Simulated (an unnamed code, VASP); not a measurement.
## Ca2Ge: VASP beside the unnamed code

Wanted: the spread between two codes on one cell, functional and k mesh. The cell comes out of the VASP series on this material, whose earlier steps may have relaxed, scaled or displaced it; both programs get it as it stands.

Program: the unnamed code. Level of theory: plane waves, with VASP 6.6.1 beside it; band structure at LDA, spin-orbit coupling, single point at LDA, spin-orbit coupling and band structure at LDA. Results are calculated unless marked as measured.

### 1. The starting structure

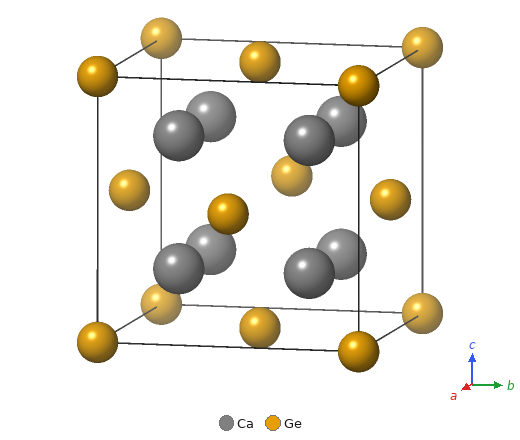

Start, viewed slightly off an axis; calcium grey, germanium orange. This picture shows the conventional cell, with its axes. Some periodic images of atoms are drawn too.

### 2. The unnamed code: band structure, LDA, spin-orbit coupling

The unnamed code runs on its fully relativistic PAW (standard-fr) files.

Levels along a path test the potential and the projectors away from the mesh points.

input.yaml

```yaml
crystal:
  lattice:
    - [0.0, 3.593705, 3.593705]
    - [3.593705, 0.0, 3.593705]
    - [3.593705, 3.593705, 0.0]
  atoms:
    - { symbol: Ca, position: [0.75, 0.75, 0.75] }
    - { symbol: Ca, position: [0.25, 0.25, 0.25] }
    - { symbol: Ge, position: [0.0, 0.0, 0.0] }
hamiltonian:
  xc: lda
  pseudopotentials: { kind: paw_fr }
magnetization:
  noncollinear: true
  spin_orbit: true
kpoints:
  mp_grid: { grid: [8, 8, 8] }
  band_path:
    path:
      - [0.0, 0.0, 0.0]
      - [0.16667, 0.0, 0.16667]
      - [0.33333, 0.0, 0.33333]
      - [0.5, 0.0, 0.5]
      - [0.5, 0.08333, 0.58333]
      - [0.5, 0.18333, 0.68333]
      - [0.5, 0.25, 0.75]
      - [0.45, 0.3, 0.75]
      - [0.40833, 0.34167, 0.75]
      - [0.35, 0.35, 0.7]
      - [0.225, 0.225, 0.45]
      - [0.075, 0.075, 0.15]
      - [0.03333, 0.03333, 0.03333]
      - [0.23333, 0.23333, 0.23333]
      - [0.4, 0.4, 0.4]
      - [0.51667, 0.46667, 0.51667]
      - [0.55833, 0.38333, 0.55833]
      - [0.60833, 0.28333, 0.60833]
      - [0.60833, 0.25, 0.64167]
      - [0.55833, 0.25, 0.69167]
      - [0.51667, 0.25, 0.73333]
      - [0.5, 0.3, 0.7]
      - [0.5, 0.38333, 0.61667]
      - [0.5, 0.48333, 0.51667]
      - [0.475, 0.475, 0.55]
      - [0.425, 0.425, 0.65]
      - [0.38333, 0.38333, 0.73333]
      - [0.59167, 0.18333, 0.59167]
      - [0.55, 0.1, 0.55]
      - [0.5, 0.0, 0.5]
    npoints: 1
scf:
  occupations: { method: gaussian, width: 0.02 }
  n_extra_bands: 14
output:
  forces: true
  stress: true
  eigenvalues: true
  write_density: true
  write_potential: true
  elf: true
  volumetric_format: npy
```

Started as:

```
$ dft run input.yaml --threads 2 --pin off --max-ram 4608MiB --backend cpu --events-out ev --progress --plain --runs-dir out
```

Numbers of over 12 decimals in the logs are rounded to 6 here.

The log of the run:

```text
scf.n_extra_bands = 14 over 34 filled bands (N_el = 34.0): the run solves 48 bands
Engine: dft, x86_64-unknown-linux-gnu
Pseudopotentials: kind: paw_fr
Pseudopotential: Ca, paw_fr, valence charge 10, recommended cutoff 420 eV (normal), Ca.paw#standard-fr
Pseudopotential: Ge, paw_fr, valence charge 14, recommended cutoff 420 eV (normal), Ge.paw#standard-fr
Functional definition: SPW92
  exchange = slater_x
  correlation = pw_c
non-collinear run that drives no moment, with spin-orbit: no starting moment large enough to seed its density (crystal.atoms[].spin), no starting occupations that ask for one, no magnetisation constraint and no magnetic field, so the semilocal B_xc is pinned to zero
Crystal: 3 atoms, lattice volume = 92.823 Å³
Basis set: ecut = 420 eV, 1837 PW (Γ)
Bands: 48, of which v1, the nominal top of the filled ones, is band 34 counted from 1 (33 counted from 0)
Symmetry: 48 space group operations + 48 with time reversal
Magnetic group: BNS 225.117 (UNI 1619), of the structure as read, at distance tolerance 4.5e-5 Å
k-points: 29 of 512
Projection manifold: j_resolved (fully-relativistic pseudo-atomic orbitals)
Non-local potential: Ca, projectors of the file, l = 0: 3, l = 1: 4, l = 2: 4
Non-local potential: Ge, projectors of the file, l = 0: 2, l = 1: 4, l = 2: 6, l = 3: 2
PAW form: soft (Blöchl's): semilocal exchange-correlation on the pseudo side does not see the compensation charge
PAW frozen core: Ca, regenerated for the run's functional, and the local potential with it (the file was generated under x = pbe(κ = 0.804, μ = 0.219515), c = pbe(β = 0.066725))
PAW frozen core: Ge, regenerated for the run's functional, and the local potential with it (the file was generated under x = pbe(κ = 0.804, μ = 0.219515), c = pbe(β = 0.066725))
PAW one-centre angular grid: Ca, 110 points (default); XC on 64 Gauss nodes
PAW one-centre angular grid: Ge, 590 points (default); XC on 64 Gauss nodes
Initial density: superposition of atomic densities (chi_scale 0.1, normalization cell, long waves kept (reshape's long-wave potential 0.00 eV rms))
Initial wavefunctions: pseudopotential atomic-orbital guess
Functional: x = slater, c = lda
SCF iter   1: F=—  HF=-7763.700006 eV  |F-HF|=—  |Δ(HF+E_count)|=         —  Δρ=3.85e-2  dr2=1.70e0  dr2_m=0.00e0 (ungated)  ethr=3.10e-3  |M|=0.00e0 ∫|m|=0.00e0 μB  |m|>n=0.0e0 m-floor=0.0e0 τ_xc=0.0e0  β_m=0.30  ⟨swp⟩=9.3  Hψ=3747  notcnv=0  defer=24
preconditioner: auto → none  [insulator: Δε(μ)=0.489 eV  Ē_g=4.916 eV  σ=0.020 eV  W_gap=1.00  n_scr=14 (ndim 8)  ℏωp=10.9 eV  f_vac=0.000  D(μ)=0.00/eV (n_scr^D=0)  ε∞_Penn≈5.9]
SCF iter   2: F=—  HF=-7763.135733 eV  |F-HF|=—  |Δ(HF+E_count)|=   5.64e-1  Δρ=1.88e-2  dr2=4.02e-1  dr2_m=0.00e0 (ungated)  ethr=3.10e-3  |M|=0.00e0 ∫|m|=0.00e0 μB  |m|>n=0.0e0 m-floor=0.0e0 τ_xc=0.0e0  β_m=0.40  ⟨swp⟩=2.7  Hψ=1207  notcnv=0  defer=236
SCF iter   3: F=—  HF=-7763.016462 eV  |F-HF|=—  |Δ(HF+E_count)|=   1.19e-1  Δρ=7.24e-3  dr2=4.89e-2  dr2_m=0.00e0 (ungated)  ethr=1.18e-3  |M|=0.00e0 ∫|m|=0.00e0 μB  |m|>n=0.0e0 m-floor=0.0e0 τ_xc=0.0e0  β_m=0.48  ⟨swp⟩=3.0  Hψ=1099  notcnv=0  defer=236
SCF iter   4: F=—  HF=-7763.008250 eV  |F-HF|=—  |Δ(HF+E_count)|=   8.21e-3  Δρ=1.59e-3  dr2=9.84e-4  dr2_m=0.00e0 (ungated)  ethr=1.44e-4  |M|=0.00e0 ∫|m|=0.00e0 μB  |m|>n=0.0e0 m-floor=0.0e0 τ_xc=0.0e0  β_m=0.59  ⟨swp⟩=2.3  Hψ=1108  notcnv=0  defer=236
SCF iter   5: F=—  HF=-7763.009202 eV  |F-HF|=—  |Δ(HF+E_count)|=   9.52e-4  Δρ=3.20e-4  dr2=3.62e-5  dr2_m=0.00e0 (ungated)  ethr=2.89e-6  |M|=0.00e0 ∫|m|=0.00e0 μB  |m|>n=0.0e0 m-floor=0.0e0 τ_xc=0.0e0  β_m=0.79  ⟨swp⟩=2.0  Hψ=1095  notcnv=0  defer=236
SCF iter   6: F=—  HF=-7763.009205 eV  |F-HF|=—  |Δ(HF+E_count)|=   2.91e-6  Δρ=3.92e-5  dr2=2.15e-6  dr2_m=0.00e0 (ungated)  ethr=1.07e-7  |M|=0.00e0 ∫|m|=0.00e0 μB  |m|>n=0.0e0 m-floor=0.0e0 τ_xc=0.0e0  β_m=0.66  ⟨swp⟩=2.0  Hψ=1092  notcnv=0  defer=236
SCF iter   7: F=-7763.009204 eV  HF=-7763.009204 eV  |F-HF|=5.98e-8  |Δ(HF+E_count)|=   1.03e-6  Δρ=5.72e-6  dr2=4.27e-8  dr2_m=0.00e0 (ungated)  ethr=2.94e-10  |M|=0.00e0 ∫|m|=0.00e0 μB  |m|>n=0.0e0 m-floor=0.0e0 τ_xc=0.0e0  ⟨swp⟩=14.3  Hψ=5258  notcnv=0
SCF 1 converged in 7 iterations: F = -7763.009204 eV  dr2 = 4.27e-8
  greatest PAW one-centre occupation: 0.998 electrons in one spin orbital (limit 2), on the Ge atom at site 2 (counted from 0), in its partial waves of l = 2
NSCF: frozen V_eff on 30 k-points
SCF converged after 7 iterations
Magnetization: |M| = 0.0000 μB,  M = (+0.0000, +0.0000, +0.0000) μB
Absolute magnetization: 0.0000 μB (∫|m|)
  site 0: m = (+0.0000, +0.0000, +0.0000) μB, |m| = 0.0000 μB  (R = 1.28 Å)
  site 1: m = (+0.0000, +0.0000, +0.0000) μB, |m| = 0.0000 μB  (R = 1.28 Å)
  site 2: m = (+0.0000, +0.0000, +0.0000) μB, |m| = 0.0000 μB  (R = 1.28 Å)
Free energy (F): -7763.009204 eV
Harris-Foulkes:  -7763.009204 eV  (|F-HF|=5.98e-8)
Internal energy: -7763.009204 eV  (E = F + TS)
E sigma→0 (E₀):  -7763.009204 eV
Fermi energy:    5.832137 eV
--- Per-component energies (eV) ---
  E_band       = -476.212159
  E_kinetic    = 665.646955
  E_local      = -4317.186706  (includes V_loc(G=0)·N_el)
  E_nonlocal   = 555.249537
  E_hartree    = 1736.566399
  E_xc         = -344.910365
  E_vxc        = -404.174726  (∫ρ·V_xc dr)
  E_paw        = -3573.933641  (= ΣΔE_a)
  E_vpaw       = -448.880645  (= ΣTr[D̂ρ^β])
  E_aug_tail   = 0.000331  (compensation charges beyond the density's cutoff)
  E_ewald      = -2486.923642
  E_core_change = 2.481928  (= ΣΔE_core)
  E_smearing   = -0.000000  (= −TS)
  E_closure    = 0.000000  (closes the sum)
  Σ components = -7763.009204   (vs F -7763.009204, Δ=0.00e0)
--- Forces (eV/Å), atoms counted from 1 ---
  atom   1  Ca     0.00000000    -0.00000000    -0.00000000
  atom   2  Ca    -0.00000000     0.00000000     0.00000000
  atom   3  Ge     0.00000000    -0.00000000    -0.00000000
  max |Σ_I F_I| component: 2.78e-17 eV/Å
--- Stress (GPa, compression-positive) ---
       -2.618853       0.000000       0.000000
       -0.000000      -2.618853      -0.000000
        0.000000       0.000000      -2.618853
  P = ⅓ Tr σ = -2.6189 GPa (-26.189 kbar)
--- Band table (eV; the first three rows and the last of 29) ---
  k-point 0: bands = [... 30 lower, 5.1826, 5.1826, 5.1826, 5.1826, 6.7107, 6.7107, 7.3565, 7.3565, ... 10 higher]
  k-point 1: bands = [... 30 lower, 5.1582, 5.1582, 5.2295, 5.2295, 7.3336, 7.3336, 7.4005, 7.4005, ... 10 higher]
  k-point 2: bands = [... 30 lower, 5.2644, 5.2644, 5.3451, 5.3451, 7.5438, 7.5438, 7.5459, 7.5459, ... 10 higher]
  k-point 28: bands = [... 30 lower, 4.3311, 4.3311, 5.2299, 5.2299, 6.6685, 6.6685, 8.0579, 8.0579, ... 10 higher]
```

Run time: 14 s. Hardware: 2 threads of Intel Xeon at 2.60GHz (Ice Lake), shared host; peak memory 0.65 GiB.

The column dr2 measures how far the density is from self-consistency, as an energy; F and HF (Harris–Foulkes) agree once it is small.

### 3. VASP: band structure, LDA, spin-orbit coupling

The same cell, functional (in two slightly different forms), mesh and smearing now go to VASP, with its own data sets and cutoff.

Lines of VASP's logs that name or quote its potential files are left out.

INCAR

```
SYSTEM = Ca2Ge
PREC = Accurate
ENCUT = 410
EDIFF = 1E-06
NELM = 100
ISMEAR = 0
SIGMA = 0.02
LREAL = .FALSE.
ALGO = Normal
GGA = CA
LNONCOLLINEAR = .TRUE.
MAGMOM = 0 0 0 0 0 0 0 0 0
NBANDS = 46
GGA_COMPAT = .FALSE.
LASPH = .TRUE.
LSORBIT = .TRUE.
LORBIT = 11
LWAVE = .FALSE.
LCHARG = .FALSE.
KPAR = 4
ISIF = 2
```

POSCAR

```
Ca2Ge
1.0
    0.0000000000      3.5937050000      3.5937050000
    3.5937050000      0.0000000000      3.5937050000
    3.5937050000      3.5937050000      0.0000000000
Ca Ge
2 1
Direct
    0.7500000000      0.7500000000      0.7500000000
    0.2500000000      0.2500000000      0.2500000000
    0.0000000000      0.0000000000      0.0000000000
```

KPOINTS

```
Automatic mesh
0
Gamma
8 8 8
0 0 0
```

KPOINTS_OPT

```
Line mode
16
Line-mode
Reciprocal
  0.00000000   0.00000000   0.00000000 GAMMA
  0.50000000   0.00000000   0.50000000 X

  0.50000000   0.00000000   0.50000000 X
  0.50000000   0.25000000   0.75000000 W

  0.50000000   0.25000000   0.75000000 W
  0.37500000   0.37500000   0.75000000 K

  0.37500000   0.37500000   0.75000000 K
  0.00000000   0.00000000   0.00000000 GAMMA

  0.00000000   0.00000000   0.00000000 GAMMA
  0.50000000   0.50000000   0.50000000 L

  0.50000000   0.50000000   0.50000000 L
  0.62500000   0.25000000   0.62500000 U

  0.62500000   0.25000000   0.62500000 U
  0.50000000   0.25000000   0.75000000 W

  0.50000000   0.25000000   0.75000000 W
  0.50000000   0.50000000   0.50000000 L

  0.50000000   0.50000000   0.50000000 L
  0.37500000   0.37500000   0.75000000 K

  0.62500000   0.25000000   0.62500000 U
  0.50000000   0.00000000   0.50000000 X
```

PAW data sets: Ca_sv and Ge_d (LDA family, release 64).

Started as:

```
$ mpirun -np 4 vasp_ncl
```

The log of the run:

```text
[banner, memory and clock lines left out]
running    4 mpi-ranks, on    1 nodes
 distrk:  each k-point on    1 cores,    4 groups
 distr:  one band on    1 cores,    1 groups

 POSCAR found type information on POSCAR CaGe
 POSCAR found :  2 types and       3 ions
 LDA part: xc-table for (Slater(with rela. corr.)+CA(PZ))
 , standard interpolation
 POSCAR, INCAR and KPOINTS ok, starting setup
 FFT: planning ... GRIDC
 FFT: planning ... GRID_SOFT
 FFT: planning ... GRID
 WAVECAR not read
 entering main loop
       N       E                     dE             d eps       ncg     rms          rms(c)
DAV:   1     0.365049430030E+03    0.36505E+03   -0.14648E+04  3210   0.202E+03
DAV:   2     0.417681530635E+02   -0.32328E+03   -0.31385E+03  2676   0.702E+02
DAV:   3    -0.592382170383E+01   -0.47692E+02   -0.47121E+02  3130   0.175E+02
DAV:   4    -0.120077412132E+02   -0.60839E+01   -0.60533E+01  4408   0.583E+01
DAV:   5    -0.122484528929E+02   -0.24071E+00   -0.24046E+00  4116   0.109E+01    0.578E+00
DAV:   6    -0.116552511728E+02    0.59320E+00   -0.13707E+00  4072   0.574E+00    0.293E+00
DAV:   7    -0.115493926451E+02    0.10586E+00   -0.45012E-01  3600   0.351E+00    0.792E-01
DAV:   8    -0.115454540659E+02    0.39386E-02   -0.74808E-02  3786   0.372E+00    0.271E-01
DAV:   9    -0.115448576442E+02    0.59642E-03   -0.68073E-03  3866   0.793E-01    0.127E-01
DAV:  10    -0.115448409979E+02    0.16646E-04   -0.18029E-03  3930   0.516E-01    0.802E-02
DAV:  11    -0.115448360241E+02    0.49738E-05   -0.78839E-04  3610   0.260E-01    0.222E-02
DAV:  12    -0.115448145578E+02    0.21466E-04   -0.18219E-04  3616   0.761E-02    0.857E-03
DAV:  13    -0.115448143272E+02    0.23059E-06   -0.92578E-06  3322   0.232E-02
   1 F= -.11544814E+02 E0= -.11544814E+02  d E =-.193595E-14  mag=    -0.0000    -0.0000     0.0000
 Start KPOINTS_OPT (optional k-point list driver)
k-point batch [1-29\160]
       N       E                     dE             ncg
DAV:   1    -0.655518996055E+04   -0.23367E+05     3216
DAV:   2    -0.157592035163E+05   -0.92040E+04     2684
DAV:   3    -0.171048684131E+05   -0.13457E+04     3324
DAV:   4    -0.172598114242E+05   -0.15494E+03     4344
DAV:   5    -0.172674233904E+05   -0.76120E+01     4114
DAV:   6    -0.172678966747E+05   -0.47328E+00     4520
DAV:   7    -0.172679029846E+05   -0.63100E-02     3822
DAV:   8    -0.172679033872E+05   -0.40260E-03     4280
DAV:   9    -0.172679034050E+05   -0.17790E-04     3132
DAV:  10    -0.172679034063E+05   -0.12411E-05     2656
DAV:  11    -0.172679034065E+05   -0.18877E-06     1904
[...]
k-point batch [146-160\160]
       N       E                     dE             ncg
DAV:   1     0.742433800805E+04   -0.15922E+05     1684
DAV:   2     0.266749403791E+04   -0.47568E+04     1404
DAV:   3     0.198058315850E+04   -0.68691E+03     1676
DAV:   4     0.189535864918E+04   -0.85225E+02     2280
DAV:   5     0.189084026716E+04   -0.45184E+01     2182
DAV:   6     0.189056357447E+04   -0.27669E+00     2360
DAV:   7     0.189055978470E+04   -0.37898E-02     1918
DAV:   8     0.189055953134E+04   -0.25336E-03     2192
DAV:   9     0.189055951900E+04   -0.12336E-04     1722
DAV:  10     0.189055951821E+04   -0.79191E-06     1456
```

OUTCAR, selected parts (step 3):

```text
ion  position               nearest neighbor table
   1  0.750  0.750  0.750-
   2  0.250  0.250  0.250-
   3  0.000  0.000  0.000-

  LATTYP: Found a face centered cubic cell.
 ALAT       =     7.1874100000

 Subroutine GETGRP returns: Found 48 space group operations
 (whereof 48 operations were pure point group operations)

The static configuration has the point symmetry O_h .

 Found     29 irreducible k-points:

   k-points           NKPTS =     29   k-points in BZ     NKDIM =     29   number of bands    NBANDS=     46

   dimension x,y,z NGX =    36 NGY =   36 NGZ =   36
   dimension x,y,z NGXF=    72 NGYF=   72 NGZF=   72

   ENCUT  =  410.0 eV  30.13 Ry    5.49 a.u.   8.39  8.39  8.39*2*pi/ulx,y,z

   NELECT =      34.0000    total number of electrons

 k-points in reciprocal lattice and weights: Automatic mesh
   0.00000000  0.00000000  0.00000000       0.002
   0.12500000  0.00000000  0.00000000       0.016
   0.25000000  0.00000000  0.00000000       0.016
   0.37500000  0.00000000  0.00000000       0.016
   0.50000000  0.00000000  0.00000000       0.008
   0.12500000  0.12500000  0.00000000       0.012
   0.25000000  0.12500000  0.00000000       0.047
   0.37500000  0.12500000  0.00000000       0.047
   0.50000000  0.12500000  0.00000000       0.047
[...]
-0.37500000  0.50000000  0.12500000       0.023
  -0.25000000  0.50000000  0.25000000       0.012

 average (electrostatic) potential at core
       1 -47.1872       2 -47.1872       3 -75.9762

 E-fermi :   2.1342

 k-point     1 :       0.0000    0.0000    0.0000
  band No.  band energies     occupation
    ...
     30       1.5279      1.00000
     31       1.6364      1.00000
     32       1.6364      1.00000
     33       1.6364      1.00000
     34       1.6364      1.00000
     35       3.1857      0.00000
     36       3.1857      0.00000
     37       3.8116      0.00000
     38       3.8116      0.00000
     39       3.8116      0.00000
    ...

 k-point     2 :       0.1250    0.0000    0.0000
  band No.  band energies     occupation
    ...
     30       1.1733      1.00000
     31       1.6134      1.00000
     32       1.6134      1.00000
     33       1.6838      1.00000
     34       1.6838      1.00000
     35       3.8060      0.00000
     36       3.8060      0.00000
     37       3.8561      0.00000
     38       3.8561      0.00000
     39       3.8567      0.00000
    ...

 k-point     3 :       0.2500    0.0000    0.0000
  band No.  band energies     occupation
    ...
     30       0.5917      1.00000
     31       1.7209      1.00000
     32       1.7209      1.00000
     33       1.8008      1.00000
     34       1.8008      1.00000
     35       4.0005      0.00000
     36       4.0005      0.00000
     37       4.0028      0.00000
     38       4.0028      0.00000
     39       4.7039      0.00000
    ...

  Total       -1.5387175     -1.5387175     -1.5387175      0.0000000      0.0000000     -0.0000000
  in kB      -26.5590293    -26.5590293    -26.5590293      0.0000000      0.0000000     -0.0000000
  external PRESSURE =     -26.5590293 kB  Pullay stress =       0.0000000 kB

  energy-cutoff  :      410.00
  volume of cell :       92.82
      direct lattice vectors                 reciprocal lattice vectors
     0.000000000  3.593705000  3.593705000    -0.139132177  0.139132177  0.139132177
     3.593705000  0.000000000  3.593705000     0.139132177 -0.139132177  0.139132177
     3.593705000  3.593705000  0.000000000     0.139132177  0.139132177 -0.139132177

 POSITION                                       TOTAL-FORCE (eV/Angst)
 -----------------------------------------------------------------------------------
      5.39056      5.39056      5.39056        -0.000000      0.000000      0.000000
      1.79685      1.79685      1.79685         0.000000     -0.000000     -0.000000
      0.00000      0.00000      0.00000        -0.000000      0.000000      0.000000
 -----------------------------------------------------------------------------------
    total drift:                                0.000000      0.000000      0.000000

  FREE ENERGIE OF THE ION-ELECTRON SYSTEM (eV)
  ---------------------------------------------------
  free  energy   TOTEN  =       -11.5448143272 eV

  energy  without entropy=      -11.5448143272  energy(sigma->0) =      -11.54481433

 Spin-Orbit-Coupling matrix elements
 Ion:    1  E_soc:     -0.0063032
 Ion:    2  E_soc:     -0.0063032
 Ion:    3  E_soc:     -0.0198000

 total charge
# of ion       s       p       d       tot
------------------------------------------
    1        2.061   5.838   0.230   8.130
    2        2.061   5.838   0.230   8.130
    3        1.134   1.284   9.952  12.370
--------------------------------------------------
tot          5.257  12.961  10.412  28.630

 magnetization (x)
# of ion       s       p       d       tot
------------------------------------------
    1        0.000   0.000   0.000   0.000
    2        0.000   0.000   0.000   0.000
    3        0.000   0.000   0.000   0.000
--------------------------------------------------
tot          0.000   0.000   0.000   0.000

 magnetization (y)
# of ion       s       p       d       tot
------------------------------------------
    1        0.000   0.000   0.000   0.000
    2        0.000   0.000   0.000   0.000
    3        0.000   0.000   0.000   0.000
--------------------------------------------------
tot          0.000   0.000   0.000   0.000

 magnetization (z)
# of ion       s       p       d       tot
------------------------------------------
    1        0.000   0.000   0.000   0.000
    2        0.000   0.000   0.000   0.000
    3        0.000  -0.000   0.000  -0.000
--------------------------------------------------
tot          0.000   0.000   0.000   0.000

[... 3 further parts left out ...]
```

The run ends at a pressure of -2.66 GPa.

(Continued in part 2 of 2.)

[Lines on the potential files, build, host, timing and source positions are cut from VASP's logs without a mark.]

[Logs are printed without paths, hosts, clocks, repeated set-up lines and the standing remarks that a program may print on its own settings, such as how far it seeks lower states.]

[Hosts, paths, dates, database ids (printed as entryN), source tags and the programs' standing remarks are cut or masked in the printed files.]
